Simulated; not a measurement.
# How the atoms sit in TaAl₃

TaAl₃, tetragonal, space group I4/mmm (No. 139); a = 3.829 Å and c = 8.503 Å. Cell and atoms were relaxed with PBEsol.

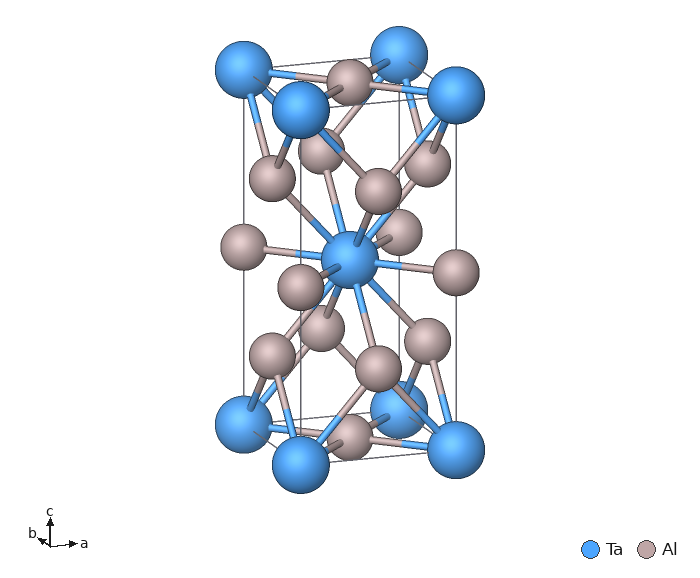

The frame is the conventional cell.

Each Ta has twelve Al neighbours, four at 2.71 Å and eight at 2.86 Å, at the corners of a cuboctahedron. Of the 6 Al atoms in the cell, 2 have four Ta neighbours, 2.71 Å away, in a flat square. The other 4 have four Ta neighbours, 2.86 Å away.

With 2 formula units in a cell of 124.7 Å³ the density is 6.98 g/cm³. Whether TaAl₃ takes this structure at room conditions isn't tested here.

Measured cost: 46 s on 1 thread of Arm Neoverse V1, shared host (cell relaxation, PBEsol, TaAl3, 4 atoms, k-mesh 14×14×14, cutoff 420 eV).
